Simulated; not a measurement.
## Run report: LiZn, single-point calculation

The run: single-point calculation of LiZn (Fd-3m, 4 atoms in the cell). Method and program: DFT PBEsol, scalar-relativistic, plane waves, PAW, no spin polarisation.

The structure derives from an entry of the Crystallography Open Database. Figures and captions count atoms from 1; the log counts them from 0 in places.

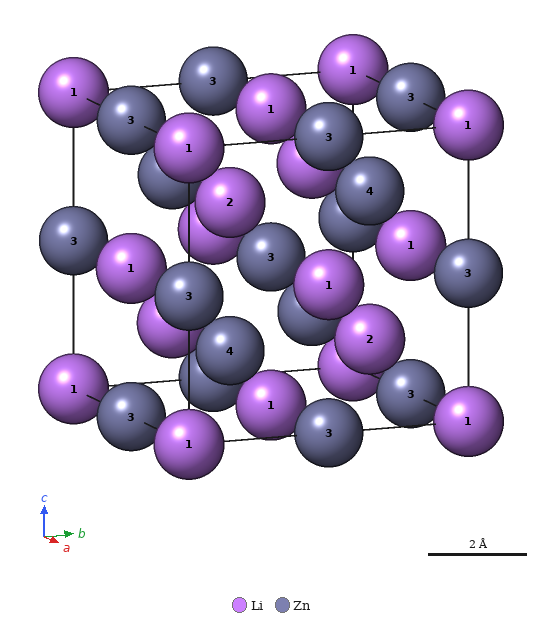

Fig. 1: The input geometry (spheres-only view of the cell 4 times as large as that of the calculation, set on its symmetry axes, seen slightly off an axis; atoms are numbered from 1 in the order of the input). An atom can appear more than once, as a periodic image.

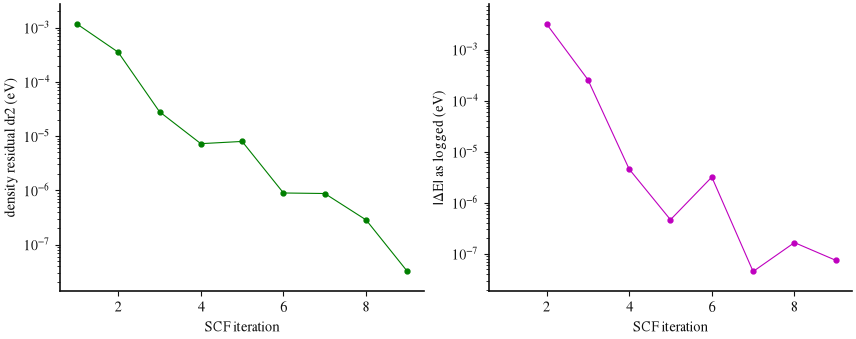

Fig. 2: Convergence of the self-consistent field: density residual dr2 and size of the energy change against the SCF iteration. The residual falls almost steadily, with no more than small rises.

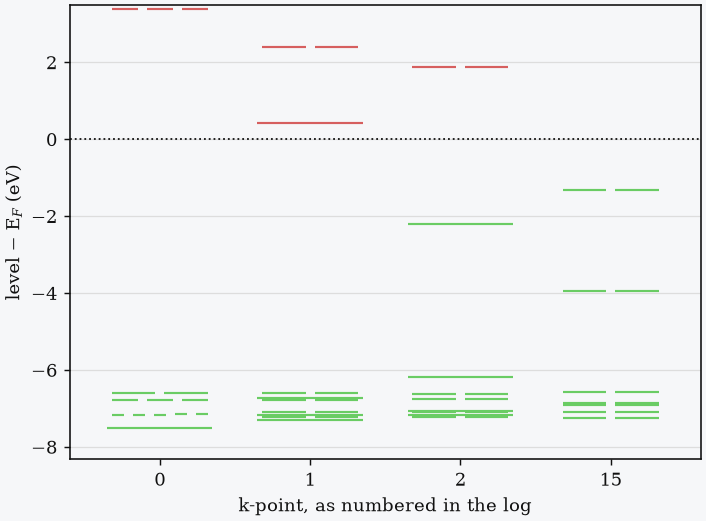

Fig. 3: Kohn–Sham levels near the Fermi level (dotted) at the few k-points that the log prints; levels within 0.02 eV of each other stand side by side. The system is metallic on the full mesh.

These pictures come from the run below.

Input:
```yaml
crystal:
  lattice:
    - [0.0, 3.117, 3.117]
    - [3.117, 0.0, 3.117]
    - [3.117, 3.117, 0.0]
  atoms:
    - { symbol: Li, position: [0.0, 0.0, 0.0] }
    - { symbol: Li, position: [0.25, 0.25, 0.25] }
    - { symbol: Zn, position: [0.5, 0.5, 0.5] }
    - { symbol: Zn, position: [0.75, 0.75, 0.75] }
basis:
  ecutwfc: 420
kpoints:
  mp_grid: { grid: [6, 6, 6] }
hamiltonian:
  xc: pbesol
scf:
  occupations: { method: gaussian, width: 0.1 }
output:
  forces: true
  stress: true
  eigenvalues: true
```

Command:
```bash
dft run input.yaml --threads 1 --pin off --max-ram 2560MiB --backend cpu --events-out ev --progress --plain --runs-dir out
```

Output:
```
Engine: dft, aarch64-unknown-linux-gnu
Pseudopotentials: kind: paw
Pseudopotential: Li, paw, valence charge 3, recommended cutoff 420 eV (normal), Li.paw
Pseudopotential: Zn, paw, valence charge 12, recommended cutoff 420 eV (normal), Zn.paw
Functional definition: PBEsol
  exchange = pbesol_x
  correlation = pbesol_c
Crystal: 4 atoms, lattice volume = 60.568 Å³
Basis set: ecut = 420 eV, 1243 PW (Γ), exchange–correlation on 60×60×60 points (8 copies of the dense FFT grid, shifted against one another)
Bands: 19, of which v1, the nominal top of the filled ones, is band 15 counted from 1 (14 counted from 0)
Symmetry: 48 space group operations
Space group: Fd-3m (ITA 227), of the structure as read, at distance tolerance 3.9e-5 Å
k-points: 16 of 216
Non-local potential: Li, projectors of the file, l = 0: 3, l = 1: 2, l = 2: 1
Non-local potential: Zn, projectors of the file, l = 0: 2, l = 1: 2, l = 2: 3, l = 3: 1
PAW form: soft (Blöchl's): semilocal exchange-correlation on the pseudo side does not see the compensation charge
PAW frozen core: Zn, regenerated for the run's functional, and the local potential with it (the file was generated under x = pbe(κ = 0.804, μ = 0.2195149727645171), c = pbe(β = 0.06672455060314922))
PAW one-centre angular grid: Li, 110 points (default); XC on 64 Gauss nodes
PAW one-centre angular grid: Zn, 590 points (default); XC on 64 Gauss nodes
Initial density: superposition of atomic densities (neutral atoms: chi_scale 0, normalization atom), corrected by the library's trained network
Initial wavefunctions: pseudopotential atomic-orbital guess
Functional: x = pbesol(κ = 0.804, μ = 0.12345679012345678), c = pbesol(β = 0.046)
SCF iter   1: F=—  HF=-6968.528531 eV  |F-HF|=—  |Δ(HF+E_count)|=         —  Δρ=2.14e-3  dr2=1.17e-3  ethr=1.77e-3  ⟨swp⟩=5.8  Hψ=1367  notcnv=0
preconditioner: auto → Kerker (q_TF=auto, 2.427 Å⁻¹)  [metal: Δε(μ)=0.046 eV  Ē_g=9.669 eV  σ=0.100 eV  W_gap=0.24  n_scr=14 (ndim 8)  ℏωp=24.3 eV  f_vac=0.000  D(μ)=3.08/eV (n_scr^D=26)]
SCF iter   2: F=—  HF=-6968.525359 eV  |F-HF|=—  |Δ(HF+E_count)|=   3.17e-3  Δρ=1.11e-3  dr2=3.52e-4  ethr=3.90e-6  ⟨swp⟩=2.0  Hψ=643  notcnv=0
SCF iter   3: F=—  HF=-6968.525102 eV  |F-HF|=—  |Δ(HF+E_count)|=   2.58e-4  Δρ=1.85e-4  dr2=2.81e-5  ethr=1.17e-6  ⟨swp⟩=2.1  Hψ=524  notcnv=0
SCF iter   4: F=—  HF=-6968.525097 eV  |F-HF|=—  |Δ(HF+E_count)|=   4.56e-6  Δρ=9.10e-5  dr2=7.24e-6  ethr=9.37e-8  ⟨swp⟩=3.0  Hψ=514  notcnv=0
SCF iter   5: F=—  HF=-6968.525098 eV  |F-HF|=—  |Δ(HF+E_count)|=   4.65e-7  Δρ=1.41e-4  dr2=7.96e-6  ethr=2.41e-8  ⟨swp⟩=2.0  Hψ=504  notcnv=0
SCF iter   6: F=—  HF=-6968.525095 eV  |F-HF|=—  |Δ(HF+E_count)|=   3.18e-6  Δρ=4.34e-5  dr2=8.92e-7  ethr=2.41e-8  ⟨swp⟩=2.0  Hψ=468  notcnv=0
SCF iter   7: F=—  HF=-6968.525095 eV  |F-HF|=—  |Δ(HF+E_count)|=   4.51e-8  Δρ=5.04e-5  dr2=8.72e-7  ethr=2.97e-9  ⟨swp⟩=2.0  Hψ=505  notcnv=0
SCF iter   8: F=—  HF=-6968.525094 eV  |F-HF|=—  |Δ(HF+E_count)|=   1.66e-7  Δρ=2.85e-5  dr2=2.84e-7  ethr=2.91e-9  ⟨swp⟩=1.2  Hψ=326  notcnv=0
SCF iter   9: F=-6968.525094 eV  HF=-6968.525094 eV  |F-HF|=3.35e-8  |Δ(HF+E_count)|=   7.47e-8  Δρ=9.42e-6  dr2=3.18e-8  ethr=3.33e-10  ⟨swp⟩=4.8  Hψ=1076  notcnv=0
SCF 1 converged in 9 iterations: F = -6968.525094 eV  dr2 = 3.18e-8
  greatest PAW one-centre occupation: 1.000 electrons in one spin orbital (limit 2), on the Li atom at site 1 (counted from 0), in its partial waves of l = 0
SCF converged after 9 iterations
Free energy (F): -6968.525094 eV
Harris-Foulkes:  -6968.525094 eV  (|F-HF|=3.35e-8)
Internal energy: -6968.509714 eV  (E = F + TS)
E sigma→0 (E₀):  -6968.517404 eV
Entropy (-TS):   -0.015380 eV (-3.845 meV/atom)
Fermi energy:    6.069730 eV
--- Per-component energies (eV) ---
  E_band       = -155.736531
  E_kinetic    = 305.656257
  E_local      = -3931.640454  (includes V_loc(G=0)·N_el)
  E_nonlocal   = 1155.158859
  E_hartree    = 1625.319235
  E_xc         = -293.239591
  E_vxc        = -133.233287  (∫ρ·V_xc dr)
  E_paw        = -3613.017458  (= ΣΔE_a)
  E_vpaw       = -802.329871  (= ΣTr[D̂ρ^β])
  E_aug_tail   = -0.000681  (compensation charges beyond the density's cutoff)
  E_ewald      = -2218.340591
  E_core_change = 1.594710  (= ΣΔE_core)
  E_smearing   = -0.015380  (= −TS)
  E_closure    = 0.000000  (closes the sum)
  Σ components = -6968.525094   (vs F -6968.525094, Δ=0.00e0)
--- Forces (eV/Å), atoms counted from 1 ---
  atom   1  Li    -0.00000000    -0.00000000    -0.00000000
  atom   2  Li     0.00000000     0.00000000     0.00000000
  atom   3  Zn    -0.00000000    -0.00000000     0.00000000
  atom   4  Zn    -0.00000000     0.00000000    -0.00000000
  max |Σ_I F_I| component: 6.94e-17 eV/Å
--- Stress (GPa, compression-positive) ---
       -3.282876       0.000000       0.000000
       -0.000000      -3.282876      -0.000000
       -0.000000       0.000000      -3.282876
  P = ⅓ Tr σ = -3.2829 GPa (-32.829 kbar)
--- Band table (eV; the first three rows and the last of 16) ---
  k-point 0: bands = ["-39.2765", "-39.2264", "-1.4305", "-1.1024", "-1.1024", "-1.1024", "-1.0846", "-1.0846", "-0.7196", "-0.7196", "-0.7196", "-0.5402", "-0.5402", "9.4660", "9.4660", "9.4660", "9.6024", "9.6024", "9.6024"]
  k-point 1: bands = ["-39.2740", "-39.2289", "-1.2257", "-1.1419", "-1.1419", "-1.0904", "-1.0283", "-1.0283", "-0.7224", "-0.7224", "-0.6676", "-0.5391", "-0.5391", "6.4896", "8.4571", "8.4571", "9.9836", "10.7419", "10.7419"]
  k-point 2: bands = ["-39.2679", "-39.2348", "-1.1410", "-1.1410", "-1.0927", "-1.0177", "-1.0177", "-0.9974", "-0.6960", "-0.6960", "-0.5465", "-0.5465", "-0.1019", "3.8730", "7.9402", "7.9402", "9.5707", "9.6790", "9.6790"]
  k-point 15: bands = ["-39.2512", "-39.2512", "-1.1802", "-1.1802", "-1.0291", "-1.0291", "-0.8376", "-0.8376", "-0.7883", "-0.7883", "-0.5008", "-0.5008", "2.1338", "2.1338", "4.7456", "4.7456", "9.9755", "9.9755", "13.4065"]
```

Key numbers:

```json
{"quantity": "outcome", "value": "converged"}
{"quantity": "space group (tolerance 0.01 Å)", "value": "Fd-3m (227)"}
{"quantity": "electrons treated", "value": "30"}
{"quantity": "free energy", "value": "−6968.5251 eV"}
{"quantity": "Fermi energy", "value": "6.070 eV"}
{"quantity": "gap on the k-point mesh", "value": "none (metallic)"}
{"quantity": "pressure", "value": "−3.28 GPa"}
{"quantity": "largest force (length of the vector)", "value": "under 0.001 eV/Å"}
{"quantity": "hardware", "value": "1 thread of Arm Neoverse V1, 24 GiB of memory available, shared host"}
{"quantity": "wall time", "value": "1.6 s"}
{"quantity": "peak memory", "value": "0.31 GiB"}
```
